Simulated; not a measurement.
# The substitutional impurity Mo_Si in Si3N4 (P6_3/m) at charge −1

Wanted: the geometry of Mo_Si at charge −1 in Si3N4 (P6_3/m), and the states that it brings. We take a cell of 126 host atoms with 1 Si taken out and 1 Mo put in.

Program: an electronic-structure code. Level of theory: plane-wave PAW DFT, PBEsol; relaxation and single points of a defect supercell at fixed charge in a uniform background. Results are calculated unless marked as measured.

**1. Starting point**

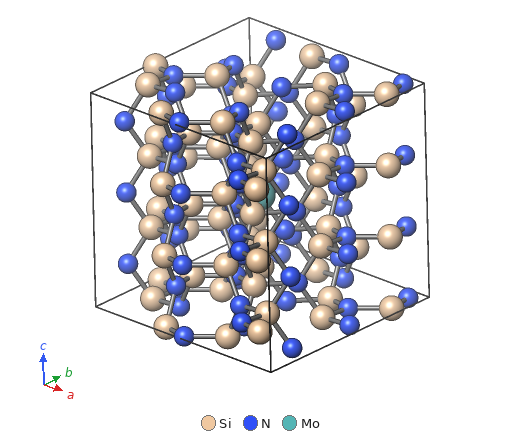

The cell as given, slightly off an axis (silicon light orange, nitrogen blue, molybdenum teal). Some periodic images of atoms are drawn too.

The cell holds 126 atoms: 53 Si, 72 N and 1 Mo. Its edges and angles: a = 13.206 Å, b = 13.206 Å, c = 8.731 Å, α = 90.0°, β = 90.0°, γ = 120.0°. It derives from Si3N4 (space group P6_3/m). Nearest the centre at fractional (0.353, 0.473, 0.583): Mo44 at 0.00 Å, N62 at 1.73 Å, N113 at 1.74 Å, N71 at 1.74 Å, N67 at 1.74 Å, Si86 at 2.91 Å, Si2 at 2.91 Å, Si56 at 3.00 Å. The cell carries charge −1.

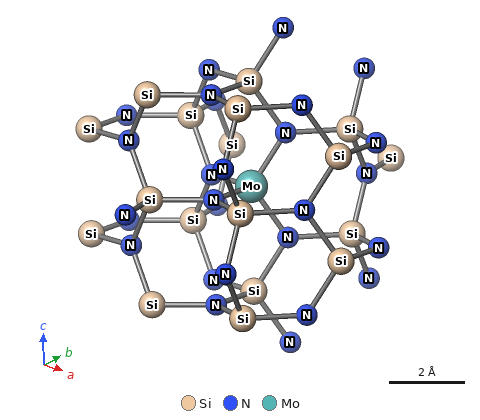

The atoms within 5 Å of the centre.

Known beforehand: the electronic dielectric constant, (4.29, 4.29, 4.37), and the static one, (8.29, 8.29, 8.25), from a response run on this crystal (DFPT, PBEsol) at that run's own cell.

The cell's shortest repeat is 8.7 Å.

The total moment is held at 1 μB.

**2. Relaxation, PBEsol**

Random displacements of about 0.05 Å break the site symmetry at the start, so that the relaxation can reach a distorted minimum if there is one. Forces are taken at one point at (¼, ¼, ¼). The cell holds 1 electron more than the neutral one, with a uniform background that keeps it neutral on the whole. The electron count is odd, so at least one spin is unpaired; this run locks the moment at 1 μB.

qm1_M1.relax/input.yaml

```yaml
crystal:
  lattice:
    - [11.43668588, 6.60297367, 0.0]
    - [-11.43668588, 6.60297367, 0.0]
    - [0.0, 0.0, 8.73076733]
  atoms:
    - { symbol: Si, position: [0.01950046, 0.80655545, 0.25] }
    - { symbol: Si, position: [0.3528338, 0.47322211, 0.25] }
    - { symbol: Si, position: [0.68616713, 0.13988878, 0.25] }
    - { symbol: Si, position: [0.21294502, 0.01950046, 0.08333333] }
    - { symbol: Si, position: [0.54627835, 0.68616713, 0.08333333] }
    - { symbol: Si, position: [0.87961168, 0.3528338, 0.08333333] }
    - { symbol: Si, position: [0.13988878, 0.45372165, 0.08333333] }
    - { symbol: Si, position: [0.47322211, 0.12038832, 0.08333333] }
    - { symbol: Si, position: [0.80655545, 0.78705498, 0.08333333] }
    - { symbol: Si, position: [0.19344455, 0.21294502, 0.25] }
    - { symbol: Si, position: [0.52677789, 0.87961168, 0.25] }
    - { symbol: Si, position: [0.86011122, 0.54627835, 0.25] }
    - { symbol: Si, position: [0.12038832, 0.6471662, 0.25] }
    - { symbol: Si, position: [0.45372165, 0.31383287, 0.25] }
    - { symbol: Si, position: [0.78705498, 0.98049954, 0.25] }
    - { symbol: Si, position: [0.31383287, 0.86011122, 0.08333333] }
    - { symbol: Si, position: [0.6471662, 0.52677789, 0.08333333] }
    - { symbol: Si, position: [0.98049954, 0.19344455, 0.08333333] }
    - { symbol: "N", position: [0.0, 0.66666667, 0.25] }
    - { symbol: "N", position: [0.33333333, 0.33333333, 0.25] }
    - { symbol: "N", position: [0.66666667, 0.0, 0.25] }
    - { symbol: "N", position: [0.0, 0.33333333, 0.08333333] }
    - { symbol: "N", position: [0.33333333, 0.0, 0.08333333] }
    - { symbol: "N", position: [0.66666667, 0.66666667, 0.08333333] }
    - { symbol: "N", position: [0.21345843, 0.45653274, 0.25] }
    - { symbol: "N", position: [0.54679176, 0.12319941, 0.25] }
    - { symbol: "N", position: [0.8801251, 0.78986608, 0.25] }
    - { symbol: "N", position: [0.09025902, 0.8801251, 0.08333333] }
    - { symbol: "N", position: [0.42359235, 0.54679176, 0.08333333] }
    - { symbol: "N", position: [0.75692569, 0.21345843, 0.08333333] }
    - { symbol: "N", position: [0.12319941, 0.57640765, 0.08333333] }
    - { symbol: "N", position: [0.45653274, 0.24307431, 0.08333333] }
    - { symbol: "N", position: [0.78986608, 0.90974098, 0.08333333] }
    - { symbol: "N", position: [0.21013392, 0.09025902, 0.25] }
    - { symbol: "N", position: [0.54346726, 0.75692569, 0.25] }
    - { symbol: "N", position: [0.87680059, 0.42359235, 0.25] }
    - { symbol: "N", position: [0.1198749, 0.21013392, 0.08333333] }
    - { symbol: "N", position: [0.45320824, 0.87680059, 0.08333333] }
    - { symbol: "N", position: [0.78654157, 0.54346726, 0.08333333] }
    - { symbol: "N", position: [0.24307431, 0.78654157, 0.25] }
    - { symbol: "N", position: [0.57640765, 0.45320824, 0.25] }
    - { symbol: "N", position: [0.90974098, 0.1198749, 0.25] }
    - { symbol: Si, position: [0.01950046, 0.80655545, 0.58333333] }
    - { symbol: Mo, position: [0.3528338, 0.47322211, 0.58333333], spin: 1.0 }
    - { symbol: Si, position: [0.68616713, 0.13988878, 0.58333333] }
    - { symbol: Si, position: [0.21294502, 0.01950046, 0.41666667] }
    - { symbol: Si, position: [0.54627835, 0.68616713, 0.41666667] }
    - { symbol: Si, position: [0.87961168, 0.3528338, 0.41666667] }
    - { symbol: Si, position: [0.13988878, 0.45372165, 0.41666667] }
    - { symbol: Si, position: [0.47322211, 0.12038832, 0.41666667] }
    - { symbol: Si, position: [0.80655545, 0.78705498, 0.41666667] }
    - { symbol: Si, position: [0.19344455, 0.21294502, 0.58333333] }
    - { symbol: Si, position: [0.52677789, 0.87961168, 0.58333333] }
    - { symbol: Si, position: [0.86011122, 0.54627835, 0.58333333] }
    - { symbol: Si, position: [0.12038832, 0.6471662, 0.58333333] }
    - { symbol: Si, position: [0.45372165, 0.31383287, 0.58333333] }
    - { symbol: Si, position: [0.78705498, 0.98049954, 0.58333333] }
    - { symbol: Si, position: [0.31383287, 0.86011122, 0.41666667] }
    - { symbol: Si, position: [0.6471662, 0.52677789, 0.41666667] }
    - { symbol: Si, position: [0.98049954, 0.19344455, 0.41666667] }
    - { symbol: "N", position: [0.0, 0.66666667, 0.58333333] }
    - { symbol: "N", position: [0.33333333, 0.33333333, 0.58333333] }
    - { symbol: "N", position: [0.66666667, 0.0, 0.58333333] }
    - { symbol: "N", position: [0.0, 0.33333333, 0.41666667] }
    - { symbol: "N", position: [0.33333333, 0.0, 0.41666667] }
    - { symbol: "N", position: [0.66666667, 0.66666667, 0.41666667] }
    - { symbol: "N", position: [0.21345843, 0.45653274, 0.58333333] }
    - { symbol: "N", position: [0.54679176, 0.12319941, 0.58333333] }
    - { symbol: "N", position: [0.8801251, 0.78986608, 0.58333333] }
    - { symbol: "N", position: [0.09025902, 0.8801251, 0.41666667] }
    - { symbol: "N", position: [0.42359235, 0.54679176, 0.41666667] }
    - { symbol: "N", position: [0.75692569, 0.21345843, 0.41666667] }
    - { symbol: "N", position: [0.12319941, 0.57640765, 0.41666667] }
    - { symbol: "N", position: [0.45653274, 0.24307431, 0.41666667] }
    - { symbol: "N", position: [0.78986608, 0.90974098, 0.41666667] }
    - { symbol: "N", position: [0.21013392, 0.09025902, 0.58333333] }
    - { symbol: "N", position: [0.54346726, 0.75692569, 0.58333333] }
    - { symbol: "N", position: [0.87680059, 0.42359235, 0.58333333] }
    - { symbol: "N", position: [0.1198749, 0.21013392, 0.41666667] }
    - { symbol: "N", position: [0.45320824, 0.87680059, 0.41666667] }
    - { symbol: "N", position: [0.78654157, 0.54346726, 0.41666667] }
    - { symbol: "N", position: [0.24307431, 0.78654157, 0.58333333] }
    - { symbol: "N", position: [0.57640765, 0.45320824, 0.58333333] }
    - { symbol: "N", position: [0.90974098, 0.1198749, 0.58333333] }
    - { symbol: Si, position: [0.01950046, 0.80655545, 0.91666667] }
    - { symbol: Si, position: [0.3528338, 0.47322211, 0.91666667] }
    - { symbol: Si, position: [0.68616713, 0.13988878, 0.91666667] }
    - { symbol: Si, position: [0.21294502, 0.01950046, 0.75] }
    - { symbol: Si, position: [0.54627835, 0.68616713, 0.75] }
    - { symbol: Si, position: [0.87961168, 0.3528338, 0.75] }
    - { symbol: Si, position: [0.13988878, 0.45372165, 0.75] }
    - { symbol: Si, position: [0.47322211, 0.12038832, 0.75] }
    - { symbol: Si, position: [0.80655545, 0.78705498, 0.75] }
    - { symbol: Si, position: [0.19344455, 0.21294502, 0.91666667] }
    - { symbol: Si, position: [0.52677789, 0.87961168, 0.91666667] }
    - { symbol: Si, position: [0.86011122, 0.54627835, 0.91666667] }
    - { symbol: Si, position: [0.12038832, 0.6471662, 0.91666667] }
    - { symbol: Si, position: [0.45372165, 0.31383287, 0.91666667] }
    - { symbol: Si, position: [0.78705498, 0.98049954, 0.91666667] }
    - { symbol: Si, position: [0.31383287, 0.86011122, 0.75] }
    - { symbol: Si, position: [0.6471662, 0.52677789, 0.75] }
    - { symbol: Si, position: [0.98049954, 0.19344455, 0.75] }
    - { symbol: "N", position: [0.0, 0.66666667, 0.91666667] }
    - { symbol: "N", position: [0.33333333, 0.33333333, 0.91666667] }
    - { symbol: "N", position: [0.66666667, 0.0, 0.91666667] }
    - { symbol: "N", position: [0.0, 0.33333333, 0.75] }
    - { symbol: "N", position: [0.33333333, 0.0, 0.75] }
    - { symbol: "N", position: [0.66666667, 0.66666667, 0.75] }
    - { symbol: "N", position: [0.21345843, 0.45653274, 0.91666667] }
    - { symbol: "N", position: [0.54679176, 0.12319941, 0.91666667] }
    - { symbol: "N", position: [0.8801251, 0.78986608, 0.91666667] }
    - { symbol: "N", position: [0.09025902, 0.8801251, 0.75] }
    - { symbol: "N", position: [0.42359235, 0.54679176, 0.75] }
    - { symbol: "N", position: [0.75692569, 0.21345843, 0.75] }
    - { symbol: "N", position: [0.12319941, 0.57640765, 0.75] }
    - { symbol: "N", position: [0.45653274, 0.24307431, 0.75] }
    - { symbol: "N", position: [0.78986608, 0.90974098, 0.75] }
    - { symbol: "N", position: [0.21013392, 0.09025902, 0.91666667] }
    - { symbol: "N", position: [0.54346726, 0.75692569, 0.91666667] }
    - { symbol: "N", position: [0.87680059, 0.42359235, 0.91666667] }
    - { symbol: "N", position: [0.1198749, 0.21013392, 0.75] }
    - { symbol: "N", position: [0.45320824, 0.87680059, 0.75] }
    - { symbol: "N", position: [0.78654157, 0.54346726, 0.75] }
    - { symbol: "N", position: [0.24307431, 0.78654157, 0.91666667] }
    - { symbol: "N", position: [0.57640765, 0.45320824, 0.91666667] }
    - { symbol: "N", position: [0.90974098, 0.1198749, 0.91666667] }
  host:
    repeats: [1, 1, 3]
    atoms:
      - { symbol: Si, position: [0.01950046, 0.80655545, 0.75] }
      - { symbol: Si, position: [0.3528338, 0.47322211, 0.75] }
      # ... 40 more atoms of the perfect host
total_charge: -1
basis:
  ecutwfc: 420
  xc_grid: 2
hamiltonian:
  xc: pbesol
  pseudopotentials: { kind: paw, paw: { folder: soft_1 }, xc_functional: pbe }
kpoints:
  mp_grid: { grid: [1, 1, 1], shift: [0.25, 0.25, 0.25] }
magnetization:
  spin_polarized: true
  initial_magnetization: 1
  spin_locking: { lock_magnetization: hard }
scf:
  occupations: { method: fixed }
  max_iter: 80
output:
  forces: true
  charged_corrections:
    epsilon: [4.29, 4.29, 4.37]
    static_epsilon: [8.29, 8.29, 8.25]
    defect_position: [0.352834, 0.473222, 0.583333]
relax:
  f_tol: 0.02
  max_steps: 80
  random_displacement: { amplitude: 0.05, seed: 1931 }
checkpoint:
  write: "../qm1_M1.relax.run"
  compress: false
  write_wavefunctions: true
  write_every: 100000
```

Command:

```sh
dft run input.yaml --threads 4 --pin off --max-ram 15073MiB --backend cpu --events-out ev --progress --plain --runs-dir out
```

Numbers of over 12 decimals in the logs are rounded to 6 here.

The program printed:

```text
[... repeated set-up lines and file paths are left out, and long positions are rounded to six places ...]
Engine: dft, x86_64-unknown-linux-gnu
Pseudopotentials: kind: paw
Pseudopotential: Si, paw, valence charge 4, recommended cutoff 420 eV (normal), soft_1/Si.paw
Pseudopotential: N, paw, valence charge 5, recommended cutoff 420 eV (normal), soft_1/N.paw
Pseudopotential: Mo, paw, valence charge 14, recommended cutoff 420 eV (normal), soft_1/Mo.paw
Functional definition: PBEsol
  exchange = pbesol_x
  correlation = pbesol_c
Crystal: 126 atoms, lattice volume = 1318.628 Å³
Basis set: ecut = 420 eV, 25805 PW (Γ), exchange–correlation on 180×180×120 points (8 copies of the dense FFT grid, shifted against one another)
Bands: 420, of which v1, the nominal top of the filled ones, is band 294 counted from 1 (293 counted from 0)
Symmetry: 1 space group operations
k-points: 1
Non-local potential: Si, projectors of the file, l = 0: 2, l = 1: 2, l = 2: 1
Non-local potential: N, projectors of the file, l = 0: 2, l = 1: 2, l = 2: 1
Non-local potential: Mo, projectors of the file, l = 0: 3, l = 1: 2, l = 2: 2, l = 3: 1
PAW form: soft (Blöchl's): semilocal exchange-correlation on the pseudo side does not see the compensation charge
PAW frozen core: Si, regenerated for the run's functional, and the local potential with it (the file was generated under x = pbe(κ = 0.804, μ = 0.219515), c = pbe(β = 0.066725))
PAW frozen core: N, regenerated for the run's functional, and the local potential with it (the file was generated under x = pbe(κ = 0.804, μ = 0.219515), c = pbe(β = 0.066725))
PAW frozen core: Mo, regenerated for the run's functional, and the local potential with it (the file was generated under x = pbe(κ = 0.804, μ = 0.219515), c = pbe(β = 0.066725))
PAW one-centre angular grid: Si, 110 points (default); XC on 64 Gauss nodes
PAW one-centre angular grid: N, 110 points (default); XC on 64 Gauss nodes
PAW one-centre angular grid: Mo, 590 points (default); XC on 64 Gauss nodes
Initial density: superposition of atomic densities (chi_scale 0.1, normalization cell, long waves kept (reshape's long-wave potential 0.10 eV rms))
Starting moments: Σ|m| = 1 μB on 1 of 126 sites
Initial wavefunctions: pseudopotential atomic-orbital guess
Functional: x = pbesol(κ = 0.804, μ = 0.123457), c = pbesol(β = 0.046)
SCF iter   1: F=—  HF=-65310.437614 eV  |F-HF|=—  |Δ(HF+E_count)|=         —  Δρ=7.35e-2 (↑7.35e-2 ↓7.35e-2)  dr2=3.00e2  dr2_m=2.07e-1  M=1.000 μB ∫|m|=1.060 μB  β_m=0.30  ethr=3.10e-3  ⟨swp⟩=6.0  Hψ=3323  notcnv=0  defer=245
preconditioner: auto → Resta (q_TF=auto, 2.384 Å⁻¹)  ε∞=3.6  [insulator: Δε(μ)=0.538 eV  Ē_g=15.260 eV  n_scr=282 (ndim 8)  ℏωp=24.6 eV  f_vac=0.010  ε∞_Penn≈3.6]
spin=Collinear: Resta preconditioning applied to the charge; magnetization (m = ρ↑ − ρ↓) channel mixes plain (no charge-response kernel on spin).
SCF iter   2: F=—  HF=-65238.228972 eV  |F-HF|=—  |Δ(HF+E_count)|=    7.22e1  Δρ=3.78e-2 (↑3.77e-2 ↓3.78e-2)  dr2=7.67e1  dr2_m=1.04e-1  M=1.000 μB ∫|m|=1.075 μB  β_m=0.44  ethr=3.10e-3  ⟨swp⟩=3.0  Hψ=1447  notcnv=0  defer=248
SCF iter   3: F=—  HF=-65216.687840 eV  |F-HF|=—  |Δ(HF+E_count)|=    2.15e1  Δρ=1.39e-2 (↑1.39e-2 ↓1.38e-2)  dr2=5.43e0  dr2_m=1.72e-2  M=1.000 μB ∫|m|=1.110 μB  β_m=0.69  ethr=3.10e-3  ⟨swp⟩=5.0  Hψ=1210  notcnv=0  defer=246
SCF iter   4: F=—  HF=-65216.206077 eV  |F-HF|=—  |Δ(HF+E_count)|=   4.82e-1  Δρ=4.85e-3 (↑4.85e-3 ↓4.64e-3)  dr2=2.52e0  dr2_m=5.84e-3  M=1.000 μB ∫|m|=1.108 μB  β_m=0.53  ethr=9.25e-4  ⟨swp⟩=4.5  Hψ=1459  notcnv=0  defer=249
SCF iter   5: F=—  HF=-65215.828395 eV  |F-HF|=—  |Δ(HF+E_count)|=   3.78e-1  Δρ=1.33e-3 (↑1.33e-3 ↓1.31e-3)  dr2=9.08e-2  dr2_m=1.71e-4  M=1.000 μB ∫|m|=1.115 μB  β_m=0.77  ethr=4.29e-4  ⟨swp⟩=4.0  Hψ=1463  notcnv=0  defer=248
[...]
NSCF: frozen V_eff on 1 k-points
[...]
SCF converged after 5 iterations
Magnetization: 1.0000 μB (294.0000 up, 293.0000 down)
Absolute magnetization: 1.1905 μB (∫|ρ↑−ρ↓|, with the PAW one-centre terms)
Spin contamination: 0.0102 ħ² per cell (⟨S²⟩ above its minimum at these occupations)
Per-site moments (μB) at R_I (Å): [(-1.2589202672945174e-6, 0.712686), (0.000942564, 0.686710), (-1.302481357481976e-5, 0.711016), [... 123 left out ...]
Free energy (F): -65224.810343 eV
Harris-Foulkes:  -65224.810343 eV  (|F-HF|=1.97e-8)
Internal energy: -65224.810343 eV  (E = F + TS)
E sigma→0 (E₀):  -65224.810343 eV
Fermi energy:    10.864093 (↑ 10.643610, ↓ 10.864093) eV
--- Per-component energies (eV) ---
  E_band       = 347.925397
  E_kinetic    = 12359.605283
  E_local      = -19957.979594  (includes V_loc(G=0)·N_el)
  E_nonlocal   = 3809.969008
  E_hartree    = 7107.940940
  E_xc         = -7505.698662
  E_vxc        = -8318.942592  (∫ρ·V_xc dr)
  E_paw        = -38454.682251  (= ΣΔE_a)
  E_vpaw       = -1760.676726  (= ΣTr[D̂ρ^β])
  E_aug_tail   = 0.064680  (compensation charges beyond the density's cutoff)
  E_ewald      = -22587.934878
  E_core_change = 3.905132  (= ΣΔE_core)
  E_smearing   = -0.000000  (= −TS)
  E_closure    = 0.000000  (closes the sum)
  E_deformation_potential = -16.428515  (in the stress; not in F)
  Σ components = -65224.810343   (vs F -65224.810343, Δ=0.00e0)
--- Forces (eV/Å), atoms counted from 1 ---
  atom   1  Si    -0.00032468     0.00012223    -0.00010493
  atom   2  Si     0.00104555    -0.00056579    -0.00077831
  [... 41 atoms left out ...]
  atom  44  Mo     0.00102384    -0.00242038     0.00065319
  [... 7 atoms left out ...]
  atom  52  Si     0.00112470     0.00188235    -0.00009787
  [... 3 atoms left out ...]
  atom  56  Si    -0.00038186    -0.00392749     0.00002170
  [... 5 atoms left out ...]
  atom  62  N     -0.00044477     0.00284840    -0.00027299
  [... 4 atoms left out ...]
  atom  67  N      0.00055527     0.00182392    -0.00005731
  [... 3 atoms left out ...]
  atom  71  N     -0.00157610    -0.00097911    -0.00137648
  [... 14 atoms left out ...]
  atom  86  Si     0.00120485    -0.00102992     0.00103704
  [... 2 atoms left out ...]
  atom  89  Si     0.00158876     0.00093919    -0.00102081
  [... 23 atoms left out ...]
  atom 113  N     -0.00165816    -0.00082083     0.00123248
  [... 13 atoms left out ...]
  max |Σ_I F_I| component: 4.58e-5 eV/Å
--- Charged-cell corrections in eV (Makov–Payne, q = -1.000 e, ε = [8.290, 8.290, 8.250]) ---
  F (periodic)     = -65224.810343  (uncorrected; the corrections below are reported, never added to it)
  E_corr1          = +0.218289  (monopole, q²α_M/2ε̄L, of the cell on which ε is isotropic)
  F Makov-Payne    = -65224.592053  (F + E_corr1; no measured alignment; for a localised charge, not one spread in a band: unchecked)
  no potential alignment in this run, which stands beside a crystal: run the host's input off dft write-host-input, and read the two finished runs by dft place-levels (neither reads a slab, a wire or a sheet, whose cell leaves a vacuum)
--- Band table (eV) ---
  k-point 0 ↑: bands = ["-50.8431", "-25.5315", "-25.2573", "-24.6767", [... 412 left out ...] "17.2407", "17.2669", "17.2991", "17.3225"]
  k-point 0 ↓: bands = ["-50.3699", "-24.9410", "-24.9058", "-24.0770", [... 412 left out ...] "17.2447", "17.2715", "17.3040", "17.3280"]
--- Relaxed structure (11 steps of the walk, 10 accepted, 0 SCFs on fresh bases) ---
  F+E_penalty+E_count = -65224.81034257 eV   max|allowed force component| = 3.927e-3 eV/Å
  atoms:
    - { symbol: Si, position: [0.019324, 0.805278, 0.249523] }
    - { symbol: Si, position: [0.348775, 0.473976, 0.244491] }
    [... 41 atoms left out ...]
    - { symbol: Mo, position: [0.386247, 0.477343, 0.583699] }
    [... 7 atoms left out ...]
    - { symbol: Si, position: [0.187381, 0.204808, 0.583734] }
    [... 3 atoms left out ...]
    - { symbol: Si, position: [0.454902, 0.307960, 0.583711] }
    [... 5 atoms left out ...]
    - { symbol: N, position: [0.329562, 0.310825, 0.583754] }
    [... 4 atoms left out ...]
    - { symbol: N, position: [0.215734, 0.457059, 0.583739] }
    [... 3 atoms left out ...]
    - { symbol: N, position: [0.427381, 0.558913, 0.389372] }
    [... 14 atoms left out ...]
    - { symbol: Si, position: [0.348765, 0.473987, 0.922960] }
    [... 2 atoms left out ...]
    - { symbol: Si, position: [0.549489, 0.688939, 0.750342] }
    [... 23 atoms left out ...]
    - { symbol: N, position: [0.427339, 0.558912, 0.778061] }
    [... 13 atoms left out ...]
```

It took 11 min on 4 threads of Intel Xeon Platinum 8259CL at 2.50GHz (Skylake/Cascade Lake), shared host; peak memory 5.7 GiB.

(Continued in part 2 of 2.)

[Logs are printed without paths, hosts, clocks, repeated set-up lines and the standing remarks that a program may print on its own settings, such as how far it seeks lower states.]

[Hosts, paths, dates, database ids (printed as entryN), source tags and the programs' standing remarks are cut or masked in the printed files.]

[A defect's name tells the site on which it was built; relaxed atoms can leave that site.]

[For some hosts the program warned that the k-mesh of the response run may be too coarse for force constants and the static dielectric constant; such warnings are not shown here.]
